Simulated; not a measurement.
Phonon calculation, with input and output: PtTe

PtTe (R-3m, 4 atoms in the cell), computed with DFT, PBEsol, PAW with the program's default frozen-core files, scalar-relativistic; harmonic phonons by finite displacements, no spin polarisation.

The structure derives from an entry of the Crystallography Open Database. It belongs to a series of runs on one base structure; here: volume scaled by 1.020, PAW files.

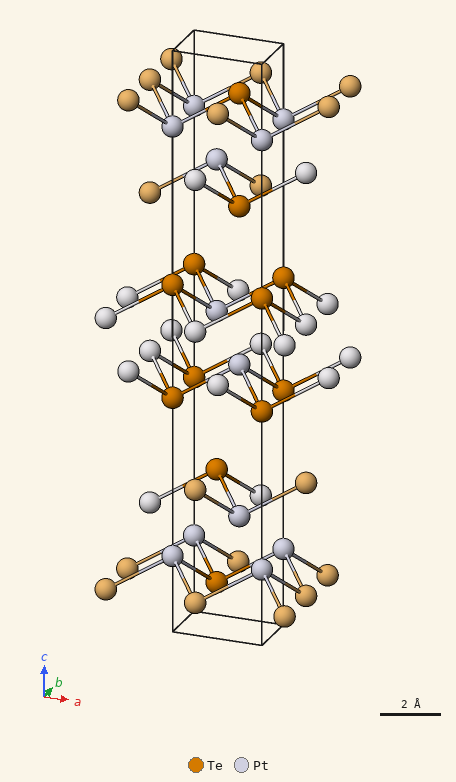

Figure 1. The structure as given in the input (ball-and-stick view of the cell 3 times as large as that of the calculation, set on its symmetry axes, seen slightly off an axis; neighbours outside the cell are drawn fainter). An atom can appear more than once, as a periodic image.

Input file:
```yaml
crystal:
  lattice:
    - [1.9928727618, 1.15058562549, 6.67178160312]
    - [-1.9928727618, 1.15058562549, 6.67178160312]
    - [0.0, -2.30117125097, 6.67178160312]
  atoms:
    - { symbol: Te, position: [0.597202528033, 0.597202528033, 0.597202528033] }
    - { symbol: Te, position: [0.402797471967, 0.402797471967, 0.402797471967] }
    - { symbol: Pt, position: [0.869496036309, 0.869496036309, 0.869496036309] }
    - { symbol: Pt, position: [0.130503963691, 0.130503963691, 0.130503963691] }
kpoints:
  mp_grid: { grid: [10, 10, 10] }
scf:
  occupations: { method: fermi_dirac, width: 0.08 }
hamiltonian:
  xc: pbesol
  pseudopotentials: { kind: paw }
phonons:
  supercell: [1, 1, 1]
```

Run as:
```bash
dft run input.yaml --threads 1 --pin off --max-ram 3072MiB --backend cpu --events-out ev --progress --plain --runs-dir out
```

Output:
```
Engine: dft, aarch64-unknown-linux-gnu
Pseudopotentials: kind: paw
Pseudopotential: Te, paw, valence charge 16, recommended cutoff 420 eV (normal), Te.paw
Pseudopotential: Pt, paw, valence charge 18, recommended cutoff 420 eV (normal), Pt.paw
Functional definition: PBEsol
  exchange = pbesol_x
  correlation = pbesol_c
Crystal: 4 atoms, lattice volume = 91.789 Å³
Basis set: ecut = 420 eV, 1799 PW (Γ), exchange–correlation on 96×96×96 points (8 copies of the dense FFT grid, shifted against one another)
Bands: 41, of which v1, the nominal top of the filled ones, is band 34 counted from 1 (33 counted from 0)
Symmetry: 12 space group operations
k-points: 116 of 1000
Non-local potential: Te, projectors of the file, l = 0: 2, l = 1: 2, l = 2: 2, l = 3: 2
Non-local potential: Pt, projectors of the file, l = 0: 3, l = 1: 2, l = 2: 2, l = 3: 1
PAW form: soft (Blöchl's): semilocal exchange-correlation on the pseudo side does not see the compensation charge
PAW frozen core: Te, regenerated for the run's functional, and the local potential with it (the file was generated under x = pbe(κ = 0.804, μ = 0.2195149727645171), c = pbe(β = 0.06672455060314922))
PAW frozen core: Pt, regenerated for the run's functional, and the local potential with it (the file was generated under x = pbe(κ = 0.804, μ = 0.2195149727645171), c = pbe(β = 0.06672455060314922))
PAW one-centre angular grid: Te, 590 points (default); XC on 64 Gauss nodes
PAW one-centre angular grid: Pt, 590 points (default); XC on 64 Gauss nodes
Initial density: superposition of atomic densities (neutral atoms: chi_scale 0, normalization atom), corrected by the library's trained network
Initial wavefunctions: pseudopotential atomic-orbital guess
Functional: x = pbesol(κ = 0.804, μ = 0.12345679012345678), c = pbesol(β = 0.046)
SCF iter   1: F=—  HF=-38572.032400 eV  |F-HF|=—  |Δ(HF+E_count)|=         —  Δρ=5.01e-3  dr2=2.18e-2  ethr=1.77e-3  ⟨swp⟩=6.5  Hψ=18935  notcnv=0  defer=14
preconditioner: auto → LDOS  [metal: Δε(μ)=0.040 eV  Ē_g=8.687 eV  σ=0.080 eV  W_gap=0.12  n_scr=28 (ndim 8)  ℏωp=21.9 eV  f_vac=0.023  D(μ)=1.87/eV (n_scr^D=10)  β→1.0]
SCF iter   2: F=—  HF=-38572.032082 eV  |F-HF|=—  |Δ(HF+E_count)|=   3.18e-4  Δρ=3.36e-3  dr2=1.35e-2  ethr=3.20e-5  ⟨swp⟩=2.0  Hψ=9385  notcnv=0  defer=127
SCF iter   3: F=—  HF=-38572.027822 eV  |F-HF|=—  |Δ(HF+E_count)|=   4.26e-3  Δρ=8.08e-4  dr2=8.57e-4  ethr=1.98e-5  ⟨swp⟩=2.0  Hψ=7961  notcnv=0  defer=127
SCF iter   4: F=—  HF=-38572.027610 eV  |F-HF|=—  |Δ(HF+E_count)|=   2.12e-4  Δρ=1.56e-4  dr2=3.02e-5  ethr=1.26e-6  ⟨swp⟩=2.0  Hψ=7633  notcnv=0  defer=127
SCF iter   5: F=—  HF=-38572.027600 eV  |F-HF|=—  |Δ(HF+E_count)|=   1.08e-5  Δρ=4.62e-5  dr2=2.23e-6  ethr=4.44e-8  ⟨swp⟩=2.0  Hψ=7635  notcnv=0  defer=127
SCF iter   6: F=—  HF=-38572.027644 eV  |F-HF|=—  |Δ(HF+E_count)|=   4.42e-5  Δρ=1.32e-5  dr2=9.11e-8  ethr=3.28e-9  ⟨swp⟩=2.0  Hψ=7207  notcnv=0  defer=124
SCF iter   7: F=—  HF=-38572.027644 eV  |F-HF|=—  |Δ(HF+E_count)|=   7.64e-9  Δρ=3.16e-6  dr2=5.78e-9  ethr=1.34e-10  ⟨swp⟩=2.0  Hψ=7665  notcnv=0  defer=124
SCF iter   8: F=—  HF=-38572.027644 eV  |F-HF|=—  |Δ(HF+E_count)|=   2.87e-9  Δρ=5.49e-7  dr2=2.31e-10  ethr=8.50e-12  ⟨swp⟩=2.0  Hψ=6497  notcnv=0  defer=124
SCF iter   9: F=-38572.027644 eV  HF=-38572.027644 eV  |F-HF|=7.28e-12  |Δ(HF+E_count)|=  1.67e-10  Δρ=1.19e-7  dr2=1.41e-11  ethr=1.00e-12  ⟨swp⟩=9.8  Hψ=19419  notcnv=0
SCF 1 converged in 9 iterations: F = -38572.027644 eV  dr2 = 1.41e-11
  greatest PAW one-centre occupation: 1.000 electrons in one spin orbital (limit 2), on the Pt atom at site 3 (counted from 0), in its partial waves of l = 0
Symmetry: 2 space group operations
k-points: 282 of 1000 (time reversal used)
Initial density: handed on by an earlier stage of this run
Initial wavefunctions: those handed on with the density
iter 1 solved again at ethr=1.11e-7 eV; its pass at ethr=3.10e-3 eV (dr2=7.53e-5 eV) is discarded
SCF iter   1: F=—  HF=-38572.027574 eV  |F-HF|=—  |Δ(HF+E_count)|=         —  Δρ=2.73e-4  dr2=1.69e-5  ethr=1.11e-7  ⟨swp⟩=3.0  Hψ=50873  notcnv=0  defer=258
preconditioner: auto → LDOS  [metal: Δε(μ)=0.042 eV  Ē_g=8.684 eV  σ=0.080 eV  W_gap=0.13  n_scr=28 (ndim 8)  ℏωp=21.9 eV  f_vac=0.018  D(μ)=1.88/eV (n_scr^D=10)  β→1.0]
SCF iter   2: F=—  HF=-38572.027573 eV  |F-HF|=—  |Δ(HF+E_count)|=   1.04e-6  Δρ=5.96e-5  dr2=5.61e-6  ethr=2.48e-8  ⟨swp⟩=2.0  Hψ=20188  notcnv=0  defer=258
SCF iter   3: F=—  HF=-38572.027610 eV  |F-HF|=—  |Δ(HF+E_count)|=   3.64e-5  Δρ=2.41e-5  dr2=8.18e-7  ethr=8.25e-9  ⟨swp⟩=2.0  Hψ=20031  notcnv=0  defer=258
SCF iter   4: F=—  HF=-38572.027609 eV  |F-HF|=—  |Δ(HF+E_count)|=   2.43e-7  Δρ=4.93e-6  dr2=3.16e-8  ethr=1.20e-9  ⟨swp⟩=2.0  Hψ=15208  notcnv=0  defer=258
SCF iter   5: F=—  HF=-38572.027609 eV  |F-HF|=—  |Δ(HF+E_count)|=   8.19e-9  Δρ=1.02e-6  dr2=9.01e-10  ethr=4.65e-11  ⟨swp⟩=2.3  Hψ=17241  notcnv=0  defer=258
SCF iter   6: F=—  HF=-38572.027609 eV  |F-HF|=—  |Δ(HF+E_count)|=  1.60e-10  Δρ=2.12e-7  dr2=3.20e-11  ethr=1.32e-12  ⟨swp⟩=2.4  Hψ=20000  notcnv=0  defer=258
SCF iter   7: F=-38572.027609 eV  HF=-38572.027609 eV  |F-HF|=7.28e-12  |Δ(HF+E_count)|=    0.00e0  Δρ=6.72e-8  dr2=2.84e-12  ethr=1.00e-12  ⟨swp⟩=6.0  Hψ=51655  notcnv=0
SCF 2 converged in 7 iterations: F = -38572.027609 eV  dr2 = 2.84e-12
  greatest PAW one-centre occupation: 1.000 electrons in one spin orbital (limit 2), on the Pt atom at site 2 (counted from 0), in its partial waves of l = 0
iter 1 solved again at ethr=7.01e-12 eV; its pass at ethr=3.10e-3 eV (dr2=4.77e-9 eV) is discarded
SCF iter   1: F=—  HF=-38572.027610 eV  |F-HF|=—  |Δ(HF+E_count)|=         —  Δρ=4.84e-6  dr2=3.01e-9  ethr=7.01e-12  ⟨swp⟩=3.0  Hψ=52284  notcnv=0  defer=251
preconditioner: auto → LDOS  [metal: Δε(μ)=0.040 eV  Ē_g=8.685 eV  σ=0.080 eV  W_gap=0.12  n_scr=28 (ndim 8)  ℏωp=21.9 eV  f_vac=0.018  D(μ)=1.87/eV (n_scr^D=10)  β→1.0]
SCF iter   2: F=—  HF=-38572.027609 eV  |F-HF|=—  |Δ(HF+E_count)|=   1.09e-6  Δρ=7.74e-7  dr2=3.37e-10  ethr=4.42e-12  ⟨swp⟩=2.0  Hψ=20847  notcnv=0  defer=251
SCF iter   3: F=—  HF=-38572.027609 eV  |F-HF|=—  |Δ(HF+E_count)|=  8.00e-11  Δρ=2.66e-7  dr2=6.51e-11  ethr=1.00e-12  ⟨swp⟩=2.1  Hψ=16416  notcnv=0  defer=251
SCF iter   4: F=-38572.027609 eV  HF=-38572.027609 eV  |F-HF|=0.00e0  |Δ(HF+E_count)|=  2.18e-11  Δρ=4.60e-8  dr2=1.72e-12  ethr=1.00e-12  ⟨swp⟩=5.0  Hψ=51884  notcnv=0
SCF 3 converged in 4 iterations: F = -38572.027609 eV  dr2 = 1.72e-12
iter 1 solved again at ethr=7.80e-9 eV; its pass at ethr=3.10e-3 eV (dr2=5.31e-6 eV) is discarded
SCF iter   1: F=—  HF=-38572.027622 eV  |F-HF|=—  |Δ(HF+E_count)|=         —  Δρ=7.62e-5  dr2=3.05e-6  ethr=7.80e-9  ⟨swp⟩=3.0  Hψ=54698  notcnv=0  defer=255
preconditioner: auto → LDOS  [metal: Δε(μ)=0.039 eV  Ē_g=8.686 eV  σ=0.080 eV  W_gap=0.12  n_scr=28 (ndim 8)  ℏωp=21.9 eV  f_vac=0.018  D(μ)=1.87/eV (n_scr^D=10)  β→1.0]
SCF iter   2: F=—  HF=-38572.027621 eV  |F-HF|=—  |Δ(HF+E_count)|=   1.10e-6  Δρ=3.09e-5  dr2=1.33e-6  ethr=4.49e-9  ⟨swp⟩=2.1  Hψ=19867  notcnv=0  defer=255
SCF iter   3: F=—  HF=-38572.027621 eV  |F-HF|=—  |Δ(HF+E_count)|=   4.52e-7  Δρ=9.99e-6  dr2=1.15e-7  ethr=1.95e-9  ⟨swp⟩=2.0  Hψ=20094  notcnv=0  defer=255
SCF iter   4: F=—  HF=-38572.027621 eV  |F-HF|=—  |Δ(HF+E_count)|=   3.59e-8  Δρ=1.72e-6  dr2=2.81e-9  ethr=1.69e-10  ⟨swp⟩=2.0  Hψ=18596  notcnv=0  defer=255
SCF iter   5: F=—  HF=-38572.027621 eV  |F-HF|=—  |Δ(HF+E_count)|=  4.51e-10  Δρ=3.68e-7  dr2=1.33e-10  ethr=4.13e-12  ⟨swp⟩=2.4  Hψ=19136  notcnv=0  defer=255
SCF iter   6: F=—  HF=-38572.027621 eV  |F-HF|=—  |Δ(HF+E_count)|=  1.46e-11  Δρ=1.01e-7  dr2=8.89e-12  ethr=1.00e-12  ⟨swp⟩=1.9  Hψ=17859  notcnv=0  defer=255
SCF iter   7: F=-38572.027621 eV  HF=-38572.027621 eV  |F-HF|=1.46e-11  |Δ(HF+E_count)|=    0.00e0  Δρ=2.55e-8  dr2=6.40e-13  ethr=1.00e-12  ⟨swp⟩=6.0  Hψ=48466  notcnv=0
SCF 4 converged in 7 iterations: F = -38572.027621 eV  dr2 = 6.40e-13
iter 1 solved again at ethr=1.00e-12 eV; its pass at ethr=3.10e-3 eV (dr2=2.15e-10 eV) is discarded
SCF iter   1: F=—  HF=-38572.027622 eV  |F-HF|=—  |Δ(HF+E_count)|=         —  Δρ=7.13e-7  dr2=1.90e-10  ethr=1.00e-12  ⟨swp⟩=3.1  Hψ=56394  notcnv=0  defer=246
preconditioner: auto → LDOS  [metal: Δε(μ)=0.040 eV  Ē_g=8.683 eV  σ=0.080 eV  W_gap=0.12  n_scr=28 (ndim 8)  ℏωp=21.9 eV  f_vac=0.018  D(μ)=1.88/eV (n_scr^D=10)  β→1.0]
SCF iter   2: F=—  HF=-38572.027621 eV  |F-HF|=—  |Δ(HF+E_count)|=   1.13e-6  Δρ=2.59e-7  dr2=5.30e-11  ethr=1.00e-12  ⟨swp⟩=2.0  Hψ=19170  notcnv=0  defer=246
SCF iter   3: F=-38572.027621 eV  HF=-38572.027621 eV  |F-HF|=0.00e0  |Δ(HF+E_count)|=  7.28e-12  Δρ=8.35e-8  dr2=6.02e-12  ethr=1.00e-12  ⟨swp⟩=5.0  Hψ=53377  notcnv=0
SCF 5 converged in 3 iterations: F = -38572.027621 eV  dr2 = 6.02e-12
SCF converged after 9 iterations
Free energy (F): -38572.027644 eV
Harris-Foulkes:  -38572.027644 eV  (|F-HF|=7.28e-12)
Internal energy: -38571.988148 eV  (E = F + TS)
E sigma→0 (E₀):  -38572.007896 eV
Entropy (-TS):   -0.039496 eV (-9.874 meV/atom)
Fermi energy:    14.158748 eV
--- Per-component energies (eV) ---
  E_band       = -950.239849
  E_kinetic    = 1640.908850
  E_local      = -7116.421432  (includes V_loc(G=0)·N_el)
  E_nonlocal   = -210.149101
  E_hartree    = 3447.822832
  E_xc         = -768.689657
  E_vxc        = -814.889262  (∫ρ·V_xc dr)
  E_paw        = -27803.631520  (= ΣΔE_a)
  E_vpaw       = -1345.334338  (= ΣTr[D̂ρ^β])
  E_aug_tail   = -0.000024  (compensation charges beyond the density's cutoff)
  E_ewald      = -7763.151690
  E_core_change = 1.323593  (= ΣΔE_core)
  E_smearing   = -0.039496  (= −TS)
  E_closure    = 0.000000  (closes the sum)
  Σ components = -38572.027644   (vs F -38572.027644, Δ=0.00e0)
--- Forces (eV/Å), atoms counted from 1 ---
  atom   1  Te    -0.00000000    -0.00000000     0.00000005
  atom   2  Te     0.00000000    -0.00000000    -0.00000005
  atom   3  Pt    -0.00000000    -0.00000000    -0.00012021
  atom   4  Pt     0.00000000     0.00000000     0.00012021
  max |Σ_I F_I| component: 5.78e-19 eV/Å
--- Band table (eV; the first three rows and the last of 116) ---
  k-point 0: bands = ["-84.2677", "-84.2457", "-38.5821", "-38.5821", "-38.4466", "-38.4466", "-38.3957", "-38.2969", "-23.0994", "-23.0994", "-23.0963", "-23.0963", "-23.0729", "-23.0729", "-23.0707", "-23.0707", "-23.0642", "-23.0619", "0.8951", "2.4193", "7.4122", "8.6892", "8.6892", "9.3526", "9.3526", "9.8401", "11.1437", "11.1437", "12.2631", "12.2631", "12.4551", "14.8178", "14.8178", "14.9985", "15.3769", "16.9628", "16.9628", "18.7058", "20.2689", "20.4728", "20.4728"]
  k-point 1: bands = ["-84.2673", "-84.2462", "-38.5837", "-38.5820", "-38.4576", "-38.4452", "-38.3851", "-38.2972", "-23.0994", "-23.0992", "-23.0964", "-23.0960", "-23.0731", "-23.0730", "-23.0708", "-23.0704", "-23.0640", "-23.0616", "0.9970", "2.4533", "7.5166", "8.7087", "8.7470", "9.2120", "9.4849", "9.8789", "10.8702", "10.9929", "12.2427", "12.2727", "12.5128", "13.8382", "14.7591", "15.2977", "16.0027", "16.2483", "16.6932", "19.1733", "19.9020", "20.4325", "20.7441"]
  k-point 2: bands = ["-84.2659", "-84.2475", "-38.5877", "-38.5815", "-38.4780", "-38.4416", "-38.3659", "-38.2980", "-23.0995", "-23.0985", "-23.0967", "-23.0952", "-23.0737", "-23.0731", "-23.0710", "-23.0698", "-23.0635", "-23.0610", "1.2817", "2.5529", "7.7514", "8.5854", "8.7881", "9.1714", "9.8474", "9.8808", "10.6687", "10.6689", "12.1087", "12.1862", "12.4575", "12.8695", "14.3572", "14.6000", "15.5494", "16.1073", "17.0366", "18.9653", "19.7411", "20.5549", "21.3593"]
  k-point 115: bands = ["-84.2677", "-84.2457", "-38.5821", "-38.5821", "-38.4466", "-38.4466", "-38.3957", "-38.2970", "-23.0995", "-23.0995", "-23.0962", "-23.0962", "-23.0735", "-23.0735", "-23.0701", "-23.0701", "-23.0647", "-23.0614", "1.5022", "1.5358", "8.7142", "8.7142", "8.8020", "9.2941", "9.2957", "9.2957", "11.1574", "11.1574", "12.2777", "12.2777", "12.4984", "12.5906", "15.3492", "15.3492", "16.1133", "16.1133", "17.5497", "18.6116", "19.0149", "20.8769", "20.8769"]
--- Phonons: 4 displaced members + reference (amplitude 0.0025 Å, Σ member SCF iterations 21) ---
  symmetry images taken by strict's conditions (phonons.symmetry_images: auto; settled by no image being taken that strict refuses)
  ASR residual: 2.147e-4 → 0.000e0 eV/Å²; symmetrization residual: 8.048e-5 eV/Å²
  largest component of a force at the reference: 1.2e-4 eV/Å
  ASR residual per site (eV/Å²): 3.31e-5 3.31e-5 2.15e-4 2.15e-4
  Γ frequencies (cm⁻¹): 0.00 0.00 0.00 86.66 86.66 114.22 147.26 155.61 155.61 165.72 174.97 174.97
  density of states and harmonic sums: on the 18×18×18 q-mesh, interpolated from the force constants of a 1×1×1 supercell (no non-analytic term)
  largest difference from the sums on the solved wave vectors: F 5.84e-1 eV, S 8.43e-4 and C_V 2.58e-4 eV/K
  zero-point energy: 0.090036 eV/cell   skipped modes (ω ≤ 0): 3   left out of the sums: 4.29e-5 of the cell's modes: C_V's classical limit lies that fraction below 3 k_B per atom; for a crystal, a wire or a layer, F and S can be off by more, and a phonons.interpolated_qmesh denser along its periods is the remedy for the sampling
```

Summary:

```tsv
quantity	value
outcome	converged
space group (tolerance 0.01 Å)	R-3m (166)
electrons treated	68
free energy	−38572.0276 eV
Fermi energy	14.159 eV
largest force (length of the vector)	under 0.001 eV/Å
hardware	1 thread of Arm Neoverse V2, 24 GiB of memory available, shared host
wall time	4.6 min
peak memory	1.1 GiB
```

Notes:

Spin–orbit coupling is left out, which matters for Pt.
